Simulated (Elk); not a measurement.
**LiCl (Fm-3m): optical spectra by all-electron TDDFT kernels and BSE**

Can a cheap TDDFT kernel stand in for the Bethe-Salpeter equation in LiCl (Fm-3m)?

Program: Elk 11.2.3 (patched build). Level of theory: PBE with a scissors shift, linear response and BSE, all-electron APW+lo. Results are calculated unless marked as measured.

**1. Starting point**

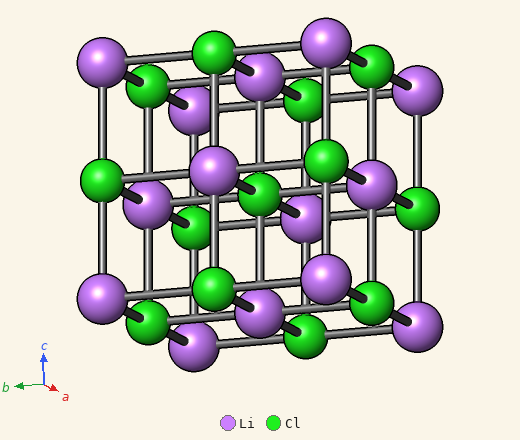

The starting structure, seen from a free direction (lithium purple, chlorine green). This picture shows the conventional cell, with its axes. Some periodic images of atoms are drawn too.

The cell and positions come from the Crystallography Open Database and are kept as given unless a step says otherwise.

**2. Ground state**

elk.in

```
tasks
  0

xctype
  20

rgkmax
  8.5

gmaxvr
  18.0

lmaxapw
  10

lmaxo
  8

nxlo
  2

lorbcnd
  .true.

autolinengy
  .true.

tshift
  .false.

ngridk
  8 8 8

swidth
  0.0005

maxscl
  80

sppath
  './'

avec
  0.0000000000 4.8594307295 4.8594307295
  4.8594307295 0.0000000000 4.8594307295
  4.8594307295 4.8594307295 -0.0000000000

atoms
  2
  'Li.in'
  1
  0.0000000000 0.0000000000 0.0000000000
  'Cl.in'
  1
  0.5000000000 0.5000000000 0.5000000000
```

Command:

```bash
$ OMP_NUM_THREADS=4 elk > log
```

Numbers of over 12 decimals in the logs are rounded to 6 here.

Output:

```text
┌─────────────────────────┐
│ Elk code version 11.2.3 │
└─────────────────────────┘

All units are atomic (Hartree, Bohr, etc.)

┌─────────────────────────────────────────────────┐
│ Ground-state run starting from atomic densities │
└─────────────────────────────────────────────────┘

Lattice vectors :
   0.000000000       4.859430729       4.859430729
   4.859430729       0.000000000       4.859430729
   4.859430729       4.859430729      -0.000000000

Reciprocal lattice vectors :
 -0.6464939678      0.6464939678      0.6464939678
  0.6464939678     -0.6464939678      0.6464939678
  0.6464939678      0.6464939678     -0.6464939678

Unit cell volume      :    229.5018458
Brillouin zone volume :    1.080820124

Muffin-tin inner radius fraction :   0.1000000000E-01

Nuclei treated as point charges

Species : 1 (Li)
 parameters loaded from : Li.in
 name : lithium
 nuclear charge    :   -3.000000000
 electronic charge :    3.000000000
 atomic mass :    12652.66898
 muffin-tin radius :    1.800000000
 number of radial points in muffin-tin :    593
 inner part over the whole radius :   0.9806707936E-02
 number on inner part of muffin-tin    :    401
 approximate nuclear radius :   0.4000070961E-04
 number of mesh points to nuclear radius :    148
 atomic positions (lattice), magnetic fields (Cartesian) :
  1 :   0.00000000  0.00000000  0.00000000    0.00000000  0.00000000  0.00000000

Species : 2 (Cl)
 parameters loaded from : Cl.in
 name : chlorine
 nuclear charge    :   -17.00000000
 electronic charge :    17.00000000
 atomic mass :    64626.86550
 muffin-tin radius :    2.200000000
 number of radial points in muffin-tin :    793
 inner part over the whole radius :   0.9992010025E-02
 number on inner part of muffin-tin    :    555
 approximate nuclear radius :   0.6305718926E-04
 number of mesh points to nuclear radius :    253
 atomic positions (lattice), magnetic fields (Cartesian) :
  1 :   0.50000000  0.50000000  0.50000000    0.00000000  0.00000000  0.00000000

Total number of atoms per unit cell :    2
Total muffin-tin volume :    69.03126257
 ratio of muffin-tin to unit cell volume :   0.3007873960

Spin treatment :
 spin-unpolarised

Number of Bravais lattice symmetries :   48
Number of crystal symmetries         :   48
Crystal has inversion symmetry
Real symmetric eigensolver will be used

k-point grid :      8     8     8
k-point offset :    0.000000000       0.000000000       0.000000000
k-point set is reduced with full crystal symmetry group
Total number of k-points :       29

Muffin-tin radius times maximum |G+k| :    8.500000000
 using average radius
Maximum |G+k| for APW functions       :    4.250000000
Maximum (1/2)|G+k|²                   :    9.031250000
Maximum |G| for potential and density :    18.00000000
Constant for pseudocharge density :   10
 order of it for each species :   17  17
[...]
└─────────────────┘

Energies :
 Fermi                       :    -0.86375294475948E-01
 sum of occupied eigenvalues :     -266.22607550242
 electron kinetic            :      471.67302143440
 core electron kinetic       :      444.91431419510
 Coulomb                     :     -910.94052470157
 Coulomb potential           :     -696.53016315791
 nuclear-nuclear             :     -76.008988218623
 electron-nuclear            :     -974.58604271216
 Hartree                     :      139.65450622921
 Madelung                    :     -562.67544312262
 xc potential                :     -41.368933778902
 exchange                    :     -29.406695805391
 correlation                 :    -0.746563
 electron entropic           :    -0.10715631505286E-11
 total energy                :     -469.42076193805

Difference between fixed linearisation and Fermi energies (dlefe) :  -0.5563902211E-01

Density of states at Fermi energy :   0.2000017352E-06
 (states/Hartree/unit cell)

Estimated indirect band gap :   0.2354860530
 from k-point 1 to k-point 1
Estimated direct band gap   :   0.2354860530
 at k-point 1

Charges :
 core                        :    10.00000000
 valence                     :    10.00000000
 interstitial                :    2.165488099
 muffin-tins (core leakage)
  species : 1 (Li)
   atom 1                    :    2.090693709     (   0.000000000    )
  species : 2 (Cl)
   atom 1                    :    15.74381819     (  0.1493862239E-04)
 total in muffin-tins        :    17.83451190
 total calculated charge     :    19.99998362
 total charge                :    20.00000000
 error                       :   0.1637711554E-04

[... loops left out ...]

┌──────────────────┐
│ Loop number : 15 │
└──────────────────┘

Energies :
 Fermi                       :     0.25488093948185E-01
 sum of occupied eigenvalues :     -263.81487767175
 electron kinetic            :      471.45900344344
 core electron kinetic       :      444.71430626362
 Coulomb                     :     -910.49554938024
 Coulomb potential           :     -696.35134361796
 nuclear-nuclear             :     -76.008988218623
 electron-nuclear            :     -973.76916171259
 Hartree                     :      139.28260055097
 Madelung                    :     -562.31987757126
 xc potential                :     -38.922537497229
 exchange                    :     -29.374143327628
 correlation                 :    -0.746561
 electron entropic           :    -0.10722768054087E-11
 total energy                :     -469.15725050704

Difference between fixed linearisation and Fermi energies (dlefe) :  -0.5666651507E-01

Density of states at Fermi energy :   0.2000021480E-06
 (states/Hartree/unit cell)

Estimated indirect band gap :   0.2309172066
 from k-point 1 to k-point 1
Estimated direct band gap   :   0.2309172066
 at k-point 1

Charges :
 core                        :    10.00000000
 valence                     :    10.00000000
 interstitial                :    2.186664673
 muffin-tins (core leakage)
  species : 1 (Li)
   atom 1                    :    2.097343388     (   0.000000000    )
  species : 2 (Cl)
   atom 1                    :    15.71599194     (  0.1523394850E-04)
 total in muffin-tins        :    17.81333533
 total calculated charge     :    19.99998352
 total charge                :    20.00000000
 error                       :   0.1647532203E-04

┌──────────────────────────────┐
│ Self-consistent loop stopped │
└──────────────────────────────┘

Wrote STATE.OUT
```

It took 12 s on 4 threads of Arm Neoverse V1, shared host; peak memory 0.15 GiB.

Gap 6.28 eV, least direct gap 6.28 eV on this mesh.

**3. TB09 potential**

The TB09 potential is fitted to give wider gaps than a GGA at the cost of a density functional; the difference of the two least direct gaps sets the scissors shift.

elk.in, as its differences from that of step 2:

```diff
@@ -4,3 +4,3 @@
 xctype
-  20
+  100 208 12
 
@@ -18,9 +18,3 @@
 
-nxlo
-  2
-
 lorbcnd
-  .true.
-
-autolinengy
   .true.
@@ -37,3 +31,12 @@
 maxscl
-  80
+  35
+
+mixtype
+  3
+
+epspot
+  1.e-5
+
+epsengy
+  1.0
```

Command:

```bash
$ OMP_NUM_THREADS=4 elk > log
```

Output:

```text
┌─────────────────────────┐
│ Elk code version 11.2.3 │
└─────────────────────────┘

All units are atomic (Hartree, Bohr, etc.)

┌─────────────────────────────────────────────────┐
│ Ground-state run starting from atomic densities │
└─────────────────────────────────────────────────┘

Lattice vectors :
   0.000000000       4.859430729       4.859430729
   4.859430729       0.000000000       4.859430729
   4.859430729       4.859430729      -0.000000000

Reciprocal lattice vectors :
 -0.6464939678      0.6464939678      0.6464939678
[...]
valence                     :    10.00000000
 interstitial                :    2.041945015
 muffin-tins (core leakage)
  species : 1 (Li)
   atom 1                    :    2.063604688     (   0.000000000    )
  species : 2 (Cl)
   atom 1                    :    15.89445030     (  0.1430543051E-04)
 total in muffin-tins        :    17.95805499
 total calculated charge     :    19.99998369
 total charge                :    20.00000000
 error                       :   0.1630587022E-04

Tran-Blaha '09 constant c :    1.339976755

┌──────────────────────────────┐
│ Self-consistent loop stopped │
└──────────────────────────────┘

Wrote STATE.OUT
[key lines of the parts left out:]
total energy                :     -438.78671226764
```

Wall time 36 s (4 threads); peak memory 0.15 GiB.

Gap 8.52 eV, least direct gap 8.52 eV on this mesh. The potential's own target was not met, but the gap had settled. The shift taken is 2.235 eV.

**4. Shifted mesh for spectra**

Spectra converge faster on a mesh shifted off the symmetry points, so the states are solved again there.

elk.in, as its differences from that of step 3:

```diff
@@ -4,3 +4,3 @@
 xctype
-  100 208 12
+  20
 
@@ -18,3 +18,9 @@
 
+nxlo
+  2
+
 lorbcnd
+  .true.
+
+autolinengy
   .true.
@@ -25,3 +31,3 @@
 ngridk
-  8 8 8
+  4 4 4
 
@@ -31,12 +37,9 @@
 maxscl
-  35
+  80
 
-mixtype
-  3
+vkloff
+  0.05 0.15 0.25
 
-epspot
-  1.e-5
-
-epsengy
-  1.0
+nempty
+  10
```

Command:

```bash
$ OMP_NUM_THREADS=4 elk > log
```

Output:

```text
┌─────────────────────────┐
│ Elk code version 11.2.3 │
└─────────────────────────┘

All units are atomic (Hartree, Bohr, etc.)

┌─────────────────────────────────────────────────┐
│ Ground-state run starting from atomic densities │
└─────────────────────────────────────────────────┘

Lattice vectors :
   0.000000000       4.859430729       4.859430729
   4.859430729       0.000000000       4.859430729
   4.859430729       4.859430729      -0.000000000

Reciprocal lattice vectors :
 -0.6464939678      0.6464939678      0.6464939678
[...]
Charges :
 core                        :    10.00000000
 valence                     :    10.00000000
 interstitial                :    2.185897937
 muffin-tins (core leakage)
  species : 1 (Li)
   atom 1                    :    2.097237594     (   0.000000000    )
  species : 2 (Cl)
   atom 1                    :    15.71686447     (  0.1523612836E-04)
 total in muffin-tins        :    17.81410206
 total calculated charge     :    19.99998333
 total charge                :    20.00000000
 error                       :   0.1667488460E-04

┌──────────────────────────────┐
│ Self-consistent loop stopped │
└──────────────────────────────┘

Wrote STATE.OUT
[key lines of the parts left out:]
total energy                :     -469.15711527936
```

Run time: 21 s. Hardware: 4 threads; peak memory 0.16 GiB; 74 s of CPU time.

Gap 6.40 eV, least direct gap 6.40 eV on this mesh.

**5. Independent particles**

The simplest spectrum: a sum over transitions, no local fields.

elk.in, as its differences from that of step 4:

```diff
@@ -1,3 +1,4 @@
 tasks
-  0
+  120
+  121
 
@@ -33,8 +34,2 @@
 
-swidth
-  0.0005
-
-maxscl
-  80
-
 vkloff
@@ -44,2 +39,20 @@
   10
+
+swidth
+  0.00551
+
+scissor
+  0.08215
+
+gmaxrf
+  2.5
+
+wplot
+  350 100 0
+  0.0 0.6438
+
+optcomp
+  1 1
+  2 2
+  3 3
```

Command:

```bash
$ OMP_NUM_THREADS=4 elk > log
```

Output:

```text
┌─────────────────────────────────┐
│ Elk code version 11.2.3 started │
└─────────────────────────────────┘

Info(readinput): the functional depends on the density's gradient
 muffin-tin radial points multiplied by    2.00000
 (not where nrmtscf is given)

┌────────────────────┐
│ Current task : 120 │
└────────────────────┘

Info(genpmat): 1 of 64 k-points
Info(genpmat): 2 of 64 k-points
[... further progress lines ...]

Info(writepmat):
 momentum matrix elements written to file PMAT.OUT

┌────────────────────┐
│ Current task : 121 │
└────────────────────┘
Info(dielectric): 1 of 64 k-points
Info(dielectric): 2 of 64 k-points
[... further progress lines ...]

Info(dielectric):
 dielectric tensor written to EPSILON_ij.OUT
 optical conductivity written to SIGMA_ij.OUT
 for components
  i = 1, j = 1
  i = 2, j = 2
  i = 3, j = 3

┌──────────────────┐
│ Elk code stopped │
└──────────────────┘
```

Elapsed: 1.1 s, on 4 threads; peak memory 0.11 GiB.

ε(0) = 2.85, tallest peak 8.56 at 11.11 eV.

**6. RPA with local fields**

Local fields come in through the Hartree kernel.

elk.in, as its differences from that of step 5:

```diff
@@ -1,4 +1,3 @@
 tasks
-  120
-  121
+  320
 
@@ -47,3 +46,3 @@
 gmaxrf
-  2.5
+  1.5
 
@@ -57,2 +56,5 @@
   3 3
+
+fxctype
+  1
```

Command:

```bash
$ OMP_NUM_THREADS=4 elk > log
```

Output:

```text
┌─────────────────────────────────┐
│ Elk code version 11.2.3 started │
└─────────────────────────────────┘

Info(readinput): the functional depends on the density's gradient
 muffin-tin radial points multiplied by    2.00000
 (not where nrmtscf is given)

┌────────────────────┐
│ Current task : 320 │
└────────────────────┘
Info(tddftlr): 1 of 64 k-points
Info(tddftlr): 2 of 64 k-points
[... further progress lines ...]

Info(tddftlr):
 Dielectric tensor written to EPSILON_TDDFT_ij.OUT
 Inverse written to EPSINV_TDDFT_ij.OUT
 Macroscopic part written to EPSM_TDDFT_ij.OUT
 for components
  i = 1, j = 1
  i = 2, j = 2
  i = 3, j = 3

 Faraday angle parameters Δδ and Δβ written to FARADAY.OUT
 MOKE Kerr angle written to KERR_TDDFT.OUT
 Magnetic linear dichroism (MLD) spectrum written to MLD.OUT

 Note that the q-vector is zero and therefore the head of the
 tensor is a 3 × 3 matrix and the wings are 3 × ngrf matrices

┌──────────────────┐
│ Elk code stopped │
└──────────────────┘
```

It took 2.1 s on 4 threads; peak memory 0.11 GiB; 7.2 s of CPU time.

ε(0) = 2.49, tallest peak 5.93 at 11.21 eV.

**7. Bootstrap kernel**

The bootstrap kernel is long-ranged and tied to the screening, and can bind an exciton.

elk.in, as its differences from that of step 6:

```diff
@@ -58,3 +58,3 @@
 fxctype
-  1
+  210
```

Command:

```bash
$ OMP_NUM_THREADS=4 elk > log
```

Output:

```text
┌─────────────────────────────────┐
│ Elk code version 11.2.3 started │
└─────────────────────────────────┘

Info(readinput): the functional depends on the density's gradient
 muffin-tin radial points multiplied by    2.00000
 (not where nrmtscf is given)

┌────────────────────┐
│ Current task : 320 │
└────────────────────┘
Info(tddftlr): 1 of 64 k-points
Info(tddftlr): 2 of 64 k-points
[... further progress lines ...]
Info(tddftlr): done 10 bootstrap iterations
 head of matrix v⁻¹⸍² f_xc v⁻¹⸍² :   0.2567067025
  multiplied by -4π gives α :   -3.225871563

Info(tddftlr):
 Dielectric tensor written to EPSILON_TDDFT_ij.OUT
 Inverse written to EPSINV_TDDFT_ij.OUT
 Macroscopic part written to EPSM_TDDFT_ij.OUT
 for components
  i = 1, j = 1
  i = 2, j = 2
  i = 3, j = 3

 Faraday angle parameters Δδ and Δβ written to FARADAY.OUT
 MOKE Kerr angle written to KERR_TDDFT.OUT
 Magnetic linear dichroism (MLD) spectrum written to MLD.OUT

 Note that the q-vector is zero and therefore the head of the
 tensor is a 3 × 3 matrix and the wings are 3 × ngrf matrices

┌──────────────────┐
│ Elk code stopped │
└──────────────────┘
```

Elapsed: 2.1 s, on 4 threads; peak memory 0.11 GiB.

ε(0) = 2.92, tallest peak 14.2 at 9.16 eV.

**8. Adiabatic LDA kernel**

A local kernel lacks the 1/q² term that binds excitons in a solid.

elk.in, as its differences from that of step 7:

```diff
@@ -58,3 +58,3 @@
 fxctype
-  210
+  3
```

Command:

```bash
$ OMP_NUM_THREADS=4 elk > log
```

Output:

```text
┌─────────────────────────────────┐
│ Elk code version 11.2.3 started │
└─────────────────────────────────┘

Info(readinput): the functional depends on the density's gradient
 muffin-tin radial points multiplied by    2.00000
 (not where nrmtscf is given)

┌────────────────────┐
│ Current task : 320 │
└────────────────────┘
Info(tddftlr): 1 of 64 k-points
Info(tddftlr): 3 of 64 k-points
[... further progress lines ...]

Info(tddftlr):
 Dielectric tensor written to EPSILON_TDDFT_ij.OUT
 Inverse written to EPSINV_TDDFT_ij.OUT
 Macroscopic part written to EPSM_TDDFT_ij.OUT
 for components
  i = 1, j = 1
  i = 2, j = 2
  i = 3, j = 3

 Faraday angle parameters Δδ and Δβ written to FARADAY.OUT
 MOKE Kerr angle written to KERR_TDDFT.OUT
 Magnetic linear dichroism (MLD) spectrum written to MLD.OUT

 Note that the q-vector is zero and therefore the head of the
 tensor is a 3 × 3 matrix and the wings are 3 × ngrf matrices

┌──────────────────┐
│ Elk code stopped │
└──────────────────┘
```

The job ended after 3 s (4 threads; peak memory 0.11 GiB).

ε(0) = 2.59, tallest peak 6.46 at 11.16 eV.

**9. Inverse dielectric matrix**

The static inverse dielectric matrix screens the electron-hole attraction in the next steps.

elk.in, as its differences from that of step 8:

```diff
@@ -1,3 +1,3 @@
 tasks
-  320
+  180
 
@@ -46,3 +46,3 @@
 gmaxrf
-  1.5
+  2.5
 
@@ -56,5 +56,2 @@
   3 3
-
-fxctype
-  3
```

Command:

```bash
$ OMP_NUM_THREADS=4 elk > log
```

Output:

```text
┌─────────────────────────────────┐
│ Elk code version 11.2.3 started │
└─────────────────────────────────┘

Info(readinput): the functional depends on the density's gradient
 muffin-tin radial points multiplied by    2.00000
 (not where nrmtscf is given)

┌────────────────────┐
│ Current task : 180 │
└────────────────────┘

Info(epsinv): 1 of 8 q-points
Info(epsinv): 2 of 8 q-points
[... further progress lines ...]

Info(writeepsinv):
 inverse RPA dielectric function, ϵ⁻¹(G,G',q,w), written to EPSINV.OUT

┌──────────────────┐
│ Elk code stopped │
└──────────────────┘
```

Elapsed: 18 s, on 4 threads; peak memory 0.11 GiB.

**10. BSE**

Light makes an electron and a hole together. The Bethe-Salpeter equation adds their screened attraction and their exchange, in a window of bands around the gap.

elk.in, as its differences from that of step 9:

```diff
@@ -1,3 +1,5 @@
 tasks
-  180
+  185
+  186
+  187
 
@@ -57,2 +59,8 @@
 
+nvbse
+  3
+
+ncbse
+  3
+
 sppath
```

Command:

```bash
$ OMP_NUM_THREADS=4 elk > log
```

Output:

```text
┌─────────────────────────────────┐
│ Elk code version 11.2.3 started │
└─────────────────────────────────┘

Info(readinput): the functional depends on the density's gradient
 muffin-tin radial points multiplied by    2.00000
 (not where nrmtscf is given)

┌────────────────────┐
│ Current task : 185 │
└────────────────────┘

Info(writehmlbse): setting up BSE Hamiltonian matrix
Info(hmlxbse): 1 of 64 k-points
Info(hmlxbse): 3 of 64 k-points
[... further progress lines ...]

Info(writehmlbse): BSE Hamiltonian matrix written to HMLBSE.OUT

┌────────────────────┐
│ Current task : 186 │
└────────────────────┘
Info(writeevbse): diagonalising the BSE Hamiltonian matrix

Info(writeevbse):
 BSE eigenvectors and eigenvalues written to EVBSE.OUT
 BSE eigenvalues written to EIGVAL_BSE.OUT

┌────────────────────┐
│ Current task : 187 │
└────────────────────┘

Info(dielectric_bse):
 dielectric tensor written to EPSILON_BSE_ij.OUT
 for components
  i = 1, j = 1
  i = 2, j = 2
  i = 3, j = 3

┌──────────────────┐
│ Elk code stopped │
└──────────────────┘
```

Wall time 26 s (4 threads); peak memory 0.13 GiB; 1.9 min of CPU time.

ε(0) = 2.88, tallest peak 13.9 at 7.31 eV; lowest state 7.269 eV.

The ε₂, BSE has structure finer than the step of the table below, so its rows give means over 1 eV, whole bins alone (the curve runs from 0 to 17.5 eV). Peaks (eV: height): 7.3: 13.9, 8.0: 8.86, 9.3: 5.62.

Broadening 0.15 eV; scissors 2.24 eV from TB09; shifted mesh; transition window only; mean of xx, yy and zz. Limits: finite bands, cutoff and mesh; coarse k mesh; exciton not shown settled in the k mesh. Table of ε₂, BSE by photon energy; means over each step:

```
photon energy (eV)  ε₂, BSE
                 1  0.00775
                 2   0.0170
                 3   0.0303
                 4   0.0535
                 5    0.106
                 6    0.307
                 7     5.22
                 8     4.71
                 9     2.99
                10     3.94
                11     4.13
                12     2.96
                13     1.82
                14    0.331
                15   0.0869
                16   0.0448
```

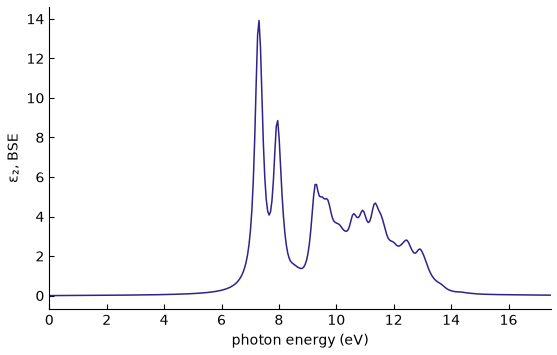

ε₂, BSE, plotted against photon energy.

(Part 1 of 2 ends here.)

[Paths, hosts, dates, memory and timing lines, banners, echoed tables and standing remarks are left out of the program output.]

[Logs are printed without paths, hosts, clocks, repeated set-up lines and the standing remarks that a program may print on its own settings, such as how far it seeks lower states.]

[Runs of the session that timed out or met a known fault of the program may be left out.]

[Hosts, paths, dates, database ids (printed as entryN), source tags and the programs' standing remarks are cut or masked in the printed files.]
